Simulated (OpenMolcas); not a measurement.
# Multiconfigurational calculation for Mn⁴⁺

- system: Mn⁴⁺, among 8 point charges of −1.6 e at 2 Å, cube (Oh), whose field is part of the energies.
- method: state-averaged CASSCF, active space 3 electrons in the shell 3d, basis ANO-RCC-VTZP, DKH2 scalar Hamiltonian, spin-orbit coupling by RASSI with atomic mean-field integrals (OpenMolcas)

Input:
```
&GATEWAY
Coord
1

Mn 0.0 0.0 0.0
Basis=ANO-RCC-VTZP
Group=XYZ
NoMove
AngMom=0.0 0.0 0.0
AMFI
XField
4 Angstrom 0
1.154701 1.154701 1.154701 -1.600000
1.154701 1.154701 -1.154701 -1.600000
1.154701 -1.154701 1.154701 -1.600000
1.154701 -1.154701 -1.154701 -1.600000
&SEWARD
&RASSCF
FileOrb=start.orb
Symmetry=1
Spin=4
nActEl=3 0 0
Inactive=3 6
Ras2=5 0
CIRoot=10 10 1
SDav=10
CIMx=300
Iter=120 100
PrWF=0.3
OrbListing=Nothing
MaxOrb=0
>>> COPY $Project.JobIph JOB001
&RASSCF
FileOrb=start.orb
Symmetry=1
Spin=2
nActEl=3 0 0
Inactive=3 6
Ras2=5 0
CIRoot=40 40 1
SDav=40
CIMx=300
Iter=120 100
PrWF=0.3
OrbListing=Nothing
MaxOrb=0
>>> COPY $Project.JobIph JOB002
&RASSI
NrOfJobIphs=2 10 40
1 2 3 4 5 6 7 8 9 10
1 2 3 4 5 6 7 8 9 10 11 12 13 14 15 16 17 18 19 20 21 22 23 24 25 26 27
28 29 30 31 32 33 34 35 36 37 38 39 40
IphNames
JOB001
JOB002
EJob
SpinOrbit
DIPRint=1.0
SOCoupling=1000.0
Subsets=2
Property=9
'ANGMOM' 1 'ANGMOM' 2 'ANGMOM' 3 'MLTPL  1' 1 'MLTPL  1' 2 'MLTPL  1' 3
'AMFI' 1 'AMFI' 2 'AMFI' 3
SOProperty=3
'ANGMOM' 1 'ANGMOM' 2 'ANGMOM' 3
```

The file start.orb holds starting orbitals from an earlier step. A driver script formed the levels outside the program, from RASSI's spin-orbit matrix and the active-space energies, averaged over the components of each term or state.

Launched with:
```bash
OMP_NUM_THREADS=1 MOLCAS_MEM=1689 MOLCAS_PROJECT=a pymolcas a.inp > a.log  # once for each step of the input, in one work folder
```

Log (extracts):
```
--- SEWARD ---
Basis set label: MN.ANO-RCC...6S5P3D2F1G.

      Electronic valence basis set:
      ------------------
      Associated Effective Charge  25.000000 au
      Associated Actual Charge     25.000000 au
      Nuclear Model: Point charge

      Shell  nPrim  nBasis  Cartesian Spherical Contaminant
         s      21       6        X
         p      15       5        X
         d      10       3                 X
         f       6       2                 X
         g       4       1                 X
                  Relativistic Douglas-Kroll-Hess integrals:
                    - DKH order of Hamiltonian: 2
                    - DKH order of Properties : 0
                  Atomic mean-field integrals
--- RASSCF ---
Wave function specifications:
      -----------------------------

      Number of closed shell electrons          18
      Number of electrons in active shells       3
      Max number of holes in RAS1 space          0
      Max nr of electrons in RAS3 space          0
      Number of inactive orbitals                9
      Number of active orbitals                  5
      Number of secondary orbitals              45
      Spin quantum number                      1.5
      State symmetry                             1
Orbital specifications:
      -----------------------

      Symmetry species                           1   2
                                                ag  au
      Frozen orbitals                            0   0
      Inactive orbitals                          3   6
      Active orbitals                            5   0
      RAS1 orbitals                              0   0
      RAS2 orbitals                              5   0
      RAS3 orbitals                              0   0
      Secondary orbitals                        22  23
      Deleted orbitals                           0   0
      Number of basis functions                 30  29
      Number of CSFs                            10
      Number of root(s) required                10
      Iter CI   SX   CI       RASSCF       Energy    max ROT     max BLB   max BLB  Level Ln srch  Step   QN
          iter iter root      energy       change     param      element    value   shift minimum  type update
 Nr of preliminary CI iterations:   1
      Total energies have been shifted. Add                -1000.00 au
        1   1   10    0  -166.66591185    0.00E+00  -2.31E-01*   5  11 2 -5.90E-01*  0.00   0.00    SX    NO
        2   1   10    0  -167.05587749   -3.90E-01* -3.07E-02    4  10 2  2.25E-01*  0.09   0.00    SX    NO
        3   1    9    0  -167.07748270   -2.16E-02* -1.87E-02    5  11 2 -6.29E-02*  0.00   0.00    SX    NO
        4   1    9    0  -167.08026088   -2.78E-03* -9.83E-03    4  10 2  3.03E-02*  0.03   0.00    SX    NO
        5   1    9    0  -167.08077784   -5.17E-04* -3.72E-03    6  12 2 -1.26E-02*  0.01   0.69    QN   YES
        6   1    7    0  -167.08090238   -1.25E-04* -3.20E-04    6  19 1 -2.37E-04*  0.02   1.01    QN   YES
        7   1    7    0  -167.08090253   -1.49E-07*  1.06E-04    6  19 1  9.95E-05   0.02   0.69    QN   YES
        8   1    4    0  -167.08090257   -3.87E-08*  3.41E-06    3  11 1 -3.70E-06   0.02   1.00    QN   YES
        9   1    3    0  -167.08090257   -2.59E-11   8.33E-07    4  17 1 -8.89E-07   0.02   0.74    QN   YES
      Convergence after  9 iterations
       10   1    3    0  -167.08090257   -4.32E-12   8.33E-07    3  11 1 -9.03E-08   0.02   0.74    QN   YES
      Natural orbitals and occupation numbers for root  1
      sym 1:   0.935305   0.064695   0.935305   0.064695   1.000000
      Natural orbitals and occupation numbers for root  2
      sym 1:   0.018246   0.018246   1.000000   0.981754   0.981754
      Natural orbitals and occupation numbers for root  3
      sym 1:   0.024559   0.975441   1.000000   0.024559   0.975441
::    RASSCF root number  1 Total energy:  -1167.11331554
::    RASSCF root number  2 Total energy:  -1167.11331554
::    RASSCF root number  3 Total energy:  -1167.11331554
::    RASSCF root number  4 Total energy:  -1167.10656580
::    RASSCF root number  5 Total energy:  -1167.10656580
::    RASSCF root number  6 Total energy:  -1167.10656580
::    RASSCF root number  7 Total energy:  -1167.09816475
::    RASSCF root number  8 Total energy:  -1167.01707232
::    RASSCF root number  9 Total energy:  -1167.01707232
::    RASSCF root number 10 Total energy:  -1167.01707232
--- RASSCF ---
Wave function specifications:
      -----------------------------

      Number of closed shell electrons          18
      Number of electrons in active shells       3
      Max number of holes in RAS1 space          0
      Max nr of electrons in RAS3 space          0
      Number of inactive orbitals                9
      Number of active orbitals                  5
      Number of secondary orbitals              45
      Spin quantum number                      0.5
      State symmetry                             1
Orbital specifications:
      -----------------------

      Symmetry species                           1   2
                                                ag  au
      Frozen orbitals                            0   0
      Inactive orbitals                          3   6
      Active orbitals                            5   0
      RAS1 orbitals                              0   0
      RAS2 orbitals                              5   0
      RAS3 orbitals                              0   0
      Secondary orbitals                        22  23
      Deleted orbitals                           0   0
      Number of basis functions                 30  29
      Number of CSFs                            40
      Number of root(s) required                40
      Iter CI   SX   CI       RASSCF       Energy    max ROT     max BLB   max BLB  Level Ln srch  Step   QN
          iter iter root      energy       change     param      element    value   shift minimum  type update
 Nr of preliminary CI iterations:   1
      Total energies have been shifted. Add                -1000.00 au
        1   1    7    0  -166.94783160    0.00E+00  -1.30E-02    4  12 1 -1.20E-02*  0.01   0.00    SX    NO
        2   1    9    0  -166.94854765   -7.16E-04*  4.65E-03    6  10 2 -1.25E-02*  0.00   0.00    SX    NO
        3   1    8    0  -166.94862471   -7.71E-05*  2.55E-03    6  10 2  4.27E-03*  0.01   0.00    SX    NO
        4   1    8    0  -166.94864056   -1.59E-05*  1.22E-03    6  10 2 -2.21E-03*  0.00   0.00    SX    NO
        5   1    8    0  -166.94864406   -3.51E-06*  4.08E-04    6  10 2  1.01E-03*  0.00   0.68    QN   YES
        6   1    5    0  -166.94864509   -1.03E-06*  4.67E-06    8  21 1  3.97E-06   0.00   1.00    QN   YES
        7   1    4    0  -166.94864509   -6.50E-11   1.28E-06    3  11 1  1.65E-06   0.00   0.76    QN   YES
      Convergence after  7 iterations
        8   1    4    0  -166.94864509   -1.11E-11   1.28E-06    3  11 1  1.91E-07   0.00   0.76    QN   YES
      Natural orbitals and occupation numbers for root  1
      sym 1:   0.774199   0.280277   0.279494   0.362292   1.303738
      Natural orbitals and occupation numbers for root  2
      sym 1:   1.303738   0.335215   0.334432   0.252417   0.774199
      Natural orbitals and occupation numbers for root  3
      sym 1:   0.489656   0.843208   0.540095   0.441635   0.685405
::    RASSCF root number  1 Total energy:  -1167.01921683
::    RASSCF root number  2 Total energy:  -1167.01921683
::    RASSCF root number  3 Total energy:  -1167.01781796
::    RASSCF root number  4 Total energy:  -1167.01781796
::    RASSCF root number  5 Total energy:  -1167.01781796
::    RASSCF root number  6 Total energy:  -1167.01597891
::    RASSCF root number  7 Total energy:  -1167.01597891
::    RASSCF root number  8 Total energy:  -1167.01597891
::    RASSCF root number  9 Total energy:  -1167.01333579
::    RASSCF root number 10 Total energy:  -1166.98916573
::    RASSCF root number 11 Total energy:  -1166.98916573
::    RASSCF root number 12 Total energy:  -1166.98916573
::    RASSCF root number 13 Total energy:  -1166.98673557
::    RASSCF root number 14 Total energy:  -1166.98673557
::    RASSCF root number 15 Total energy:  -1166.98673557
::    RASSCF root number 16 Total energy:  -1166.98587375
::    RASSCF root number 17 Total energy:  -1166.98587375
::    RASSCF root number 18 Total energy:  -1166.98587375
::    RASSCF root number 19 Total energy:  -1166.98493910
::    RASSCF root number 20 Total energy:  -1166.98493910
::    RASSCF root number 21 Total energy:  -1166.97910386
::    RASSCF root number 22 Total energy:  -1166.97910386
::    RASSCF root number 23 Total energy:  -1166.97910386
::    RASSCF root number 24 Total energy:  -1166.97368704
::    RASSCF root number 25 Total energy:  -1166.97368704
::    RASSCF root number 26 Total energy:  -1166.97220522
::    RASSCF root number 27 Total energy:  -1166.97220522
::    RASSCF root number 28 Total energy:  -1166.97220522
::    RASSCF root number 29 Total energy:  -1166.89612857
::    RASSCF root number 30 Total energy:  -1166.89612857
--- RASSI ---
SPIN-FREE ENERGIES:
  (Shifted by EMIN (a.u.) =      -1167.1133155386)

 SF State       Relative EMIN(au)   Rel lowest level(eV)    D:o, cm**(-1)      L_eff

     1             0.0000000000        0.0000000000              0.0000         3.0
     2             0.0000000000        0.0000000000              0.0000         3.0
     3             0.0000000000        0.0000000000              0.0000         3.0
     4             0.0067497342        0.1836696251           1481.3954         3.0
     5             0.0067497342        0.1836696251           1481.3954         3.0
     6             0.0067497342        0.1836696251           1481.3954         3.0
     7             0.0151507931        0.4122740840           3325.2147         3.0
    11             0.0940987061        2.5605562372          20652.2788         4.0
    12             0.0940987061        2.5605562372          20652.2788         4.0
    13             0.0954975828        2.5986216123          20959.2968         4.0
    14             0.0954975828        2.5986216123          20959.2968         4.0
    15             0.0954975828        2.5986216123          20959.2968         4.0
    10             0.0962432234        2.6189115243          21122.9460         1.0
     8             0.0962432234        2.6189115243          21122.9460         1.0
     9             0.0962432234        2.6189115243          21122.9460         1.0
    16             0.0973366300        2.6486646358          21362.9210         4.0
    17             0.0973366300        2.6486646358          21362.9210         4.0
    18             0.0973366300        2.6486646358          21362.9210         4.0
    19             0.0999797441        2.7205874346          21943.0175         4.0
    20             0.1241498123        3.3782884939          27247.7343         3.0
    21             0.1241498123        3.3782884939          27247.7343         3.0
    22             0.1241498123        3.3782884939          27247.7343         3.0
    23             0.1265799638        3.4444162860          27781.0909         5.0
    24             0.1265799638        3.4444162860          27781.0909         5.0
    25             0.1265799638        3.4444162860          27781.0909         5.0
    26             0.1274417901        3.4678677734          27970.2399         4.8
    27             0.1274417901        3.4678677734          27970.2399         4.8
    28             0.1274417901        3.4678677734          27970.2399         4.8
    29             0.1283764357        3.4933007767          28175.3709         4.9
    30             0.1283764357        3.4933007767          28175.3709         4.9
    31             0.1342116754        3.6520857387          29456.0580         4.0
    32             0.1342116754        3.6520857387          29456.0580         4.0
    33             0.1342116754        3.6520857387          29456.0580         4.0
    34             0.1396285012        3.7994850772          30644.9138         2.2
    35             0.1396285012        3.7994850772          30644.9138         2.2
    36             0.1411103206        3.8398074371          30970.1356         2.5
    37             0.1411103206        3.8398074371          30970.1356         2.5
    38             0.1411103206        3.8398074371          30970.1356         2.5
    39             0.2171869654        5.9099584037          47667.0292         3.0
    40             0.2171869654        5.9099584037          47667.0292         3.0
Eigenvalues of complex Hamiltonian:
   -----------------------------------
  (Shifted by EMIN (a.u.) =      -1167.1133155386)

 SO State       Relative EMIN(au)   Rel lowest level(eV)    D:o, cm**(-1)     J-value

     1            -0.0023347021        0.0000000000              0.0000         1.6
     2            -0.0023347021        0.0000000000              0.0000         1.8
     3            -0.0023347021        0.0000000000              0.0000         1.7
     4            -0.0023347021        0.0000000000              0.0000         1.8
     5            -0.0016598704        0.0183631063            148.1084         2.2
     6            -0.0016598704        0.0183631063            148.1084         2.2
     7             0.0003593521        0.0733089506            591.2766         2.7
     8             0.0003593521        0.0733089506            591.2766         2.6
     9             0.0003593521        0.0733089506            591.2766         2.7
    10             0.0003593521        0.0733089506            591.2766         2.9
    11             0.0021221213        0.1212763437            978.1597         3.3
    12             0.0021221213        0.1212763437            978.1597         3.3
    13             0.0060517055        0.2282057759           1840.6037         2.6
    14             0.0060517055        0.2282057759           1840.6037         2.6
    15             0.0061531408        0.2309659710           1862.8662         2.6
    16             0.0061531408        0.2309659710           1862.8662         2.6
    17             0.0061531408        0.2309659710           1862.8662         2.5
    18             0.0061531408        0.2309659710           1862.8662         2.5
    19             0.0074152403        0.2653094494           2139.8650         3.1
    20             0.0074152403        0.2653094494           2139.8650         3.1
    21             0.0079826926        0.2807506132           2264.4064         3.0
    22             0.0079826926        0.2807506132           2264.4064         2.9
    23             0.0079826926        0.2807506132           2264.4064         3.6
    24             0.0079826926        0.2807506132           2264.4064         3.7
    25             0.0157461330        0.4920045877           3968.2846         2.9
    26             0.0157461330        0.4920045877           3968.2846         3.4
    27             0.0157461330        0.4920045877           3968.2846         3.4
    28             0.0157461330        0.4920045877           3968.2846         2.9
    29             0.0932767537        2.6017202535          20984.2890         3.2
    30             0.0932767537        2.6017202535          20984.2890         3.1
    31             0.0932767537        2.6017202535          20984.2890         2.8
    32             0.0932767537        2.6017202535          20984.2890         2.8
    33             0.0940505405        2.6227760667          21154.1156         2.8
    34             0.0940505405        2.6227760667          21154.1156         2.8
    35             0.0944391546        2.6333507938          21239.4065         0.4
    36             0.0944391546        2.6333507938          21239.4065         0.4
    37             0.0951227663        2.6519528168          21389.4420         1.1
    38             0.0951227663        2.6519528168          21389.4420         1.3
    39             0.0951227663        2.6519528168          21389.4420         1.4
    40             0.0951227663        2.6519528168          21389.4420         1.0
    41             0.0962898921        2.6837119270          21645.5965         3.0
Weights of the five most important spin-orbit-free states for each spin-orbit state.

 SO State  Total energy (au)           Spin-free states, spin, and weights
 -------------------------------------------------------------------------------------------------------
    1        -0.002335       3 1.5  0.3724    2 1.5  0.3616    1 1.5  0.1825    4 1.5  0.0444    5 1.5  0.0247
    2        -0.002335       3 1.5  0.3307    2 1.5  0.2978    1 1.5  0.2879    5 1.5  0.0441    4 1.5  0.0213
    3        -0.002335       3 1.5  0.3122    2 1.5  0.3068    1 1.5  0.2975    6 1.5  0.0406    4 1.5  0.0226
    4        -0.002335       1 1.5  0.4541    2 1.5  0.2557    3 1.5  0.2067    6 1.5  0.0394    5 1.5  0.0216
    5        -0.001660       3 1.5  0.3264    2 1.5  0.3264    1 1.5  0.3264    6 1.5  0.0069    4 1.5  0.0069
    6        -0.001660       2 1.5  0.3264    3 1.5  0.3264    1 1.5  0.3264    5 1.5  0.0069    6 1.5  0.0069
    7         0.000359       3 1.5  0.4320    1 1.5  0.2691    2 1.5  0.2197    5 1.5  0.0277    4 1.5  0.0266
    8         0.000359       2 1.5  0.4463    3 1.5  0.3805    1 1.5  0.0941    4 1.5  0.0329    6 1.5  0.0239
    9         0.000359       2 1.5  0.3575    1 1.5  0.3559    3 1.5  0.2074    6 1.5  0.0267    4 1.5  0.0266
   10         0.000359       1 1.5  0.5087    3 1.5  0.2079    2 1.5  0.2043    5 1.5  0.0306    6 1.5  0.0295
   11         0.002122       3 1.5  0.3191    1 1.5  0.3191    2 1.5  0.3191    6 1.5  0.0140    4 1.5  0.0140
   12         0.002122       1 1.5  0.3191    3 1.5  0.3191    2 1.5  0.3191    4 1.5  0.0140    5 1.5  0.0140
```

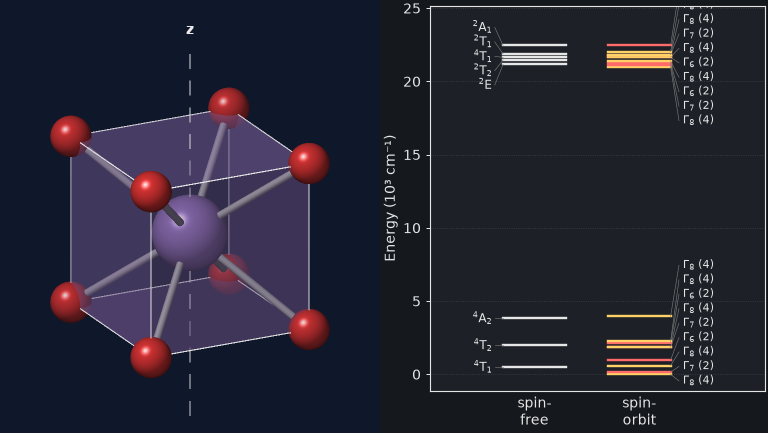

Fig. 1: Mn⁴⁺ (3d³) among 8 point charges of −1.6 e at 2 Å, arranged as: cube (Oh), with its levels. Labels give the representation in O, Td, D4 or D3 as the site allows (double group for half-integer spin) where it could be assigned and, in brackets, the degeneracy; spin-free states, where drawn, share the zero of the spin-orbit levels. The ground level is Γ₈, 4-fold degenerate, 100 % from states of spin multiplicity 4. The next level lies at 148 cm⁻¹ (Γ₇). The lowest spin-free state is ⁴T₁, from the free-ion F term; of the same spin there follow at 1,480 cm⁻¹ (⁴T₂), 3,330 cm⁻¹ (⁴A₂) and 21,100 cm⁻¹ (⁴T₁) above it. A ligand-field fit to the spin-free states gives |10Dq| = 1,880 cm⁻¹, B = 1,330 and C = 5,000 cm⁻¹ (rms misfit 50 cm⁻¹).

Summary:

- outcome: converged
- energy of the lowest spin-free term: −1167.11332 hartree
- energy of the lowest spin-orbit level: −1167.11565 hartree
- largest spread among components of a term: 0.0 cm⁻¹
- hardware: 1 thread of Intel Xeon (Granite Rapids), 64 GiB of memory available, shared host
- wall time: 7.2 s

Remarks:

Without dynamic correlation the splittings between terms come out too large, often by 20 to 50 %. Limits: point charges lack covalency, field too small at true ligand charges.
